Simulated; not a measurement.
# Formation energy of V_P(2) in NaP

A P vacancy (V_P(2)) in NaP (P2₁2₁2₁), in a supercell of 64 atoms, by PBEsol. The number in brackets tells inequivalent sites apart, in the order of the run's input. Formation energies are given with chemical potentials of the pure elements. For P this is the P-rich limit, where the defect costs the most; under Na-rich conditions every energy is 0.78 eV lower. The solid line is the lowest formation energy, dotted lines continue each charge state, and the slope is the charge.

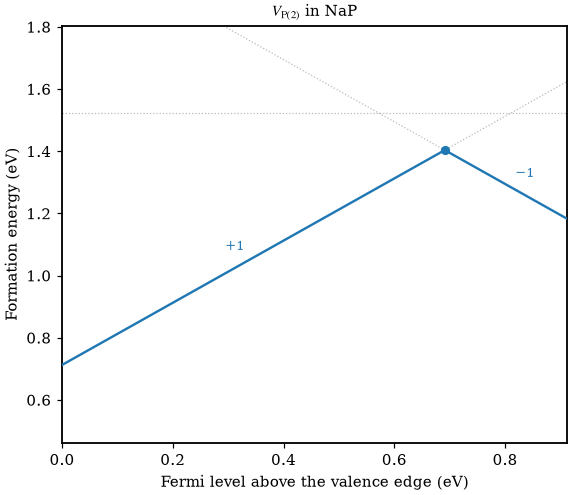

## Exercises

1. Which charge state is the lowest with the Fermi level 0.5 eV above the valence edge, and what does the defect cost there?
2. Where is the level ε(+1/−1)?
3. Does it act as a donor or an acceptor when the Fermi level is in the middle of the gap?

## Answers

1. +1, at 1.21 eV.
2. 0.69 eV above the valence edge, which is 0.22 eV below the conduction edge.
3. As a donor: it is positively charged.

Charge states from +1 to −1 were run. Charged states carry corrections for the periodic images and the potential's zero, of up to 0.29 eV. The gap of 0.91 eV is that of PBEsol, which is as a rule too small; with a hybrid functional levels can move by several tenths of an eV too. Whether NaP takes this structure at room conditions isn't tested here.

Values given without a source come from calculations.

Wall times in the study that this comes from, which may hold more runs than are used here, all on 4 threads of Arm Neoverse V2, shared host:

| run | level | formula | atoms | charge | k-mesh | cutoff | wall time |
| --- | --- | --- | --- | --- | --- | --- | --- |
| cell relaxation | PBEsol | NaP | 16 | 0 | 5×5×3 | 420 eV | 47 s |
| DFPT phonons | PBEsol | NaP | 16 | 0 | 5×4×3 | 420 eV | 9.9 min |
| relaxation of atoms | PBEsol | Na32P31 | 63 | -1 | 1×1×1 | 420 eV | 52 s |
| relaxation of atoms | PBEsol, spin-polarised | Na32P31 | 63 | 0 | 1×1×1 | 420 eV | 83 s |
| relaxation of atoms | PBEsol | Na32P31 | 63 | +1 | 1×1×1 | 420 eV | 74 s |
| relaxation of atoms | PBEsol | NaP | 64 | 0 | 1×1×1 | 420 eV | 32 s |
| SCF, from a saved state | PBEsol | Na32P31 | 63 | -1 | 1×1×1 | 420 eV | 7.8 s |
| SCF and fields at the nuclei, from a saved state | PBEsol, spin-polarised | Na32P31 | 63 | 0 | 1×1×1 | 420 eV | 20 s |
| SCF, from a saved state | PBEsol | Na32P31 | 63 | +1 | 1×1×1 | 420 eV | 8 s |
| SCF | PBEsol | NaP | 64 | 0 | 1×1×1 | 420 eV | 17 s |
| place-levels (post-processing) | PBEsol | Na32P31 | 63 | 0 | – | – | 0.23 s |

Each time is that of one step. Some steps read the files of earlier runs, which need not all be listed here.
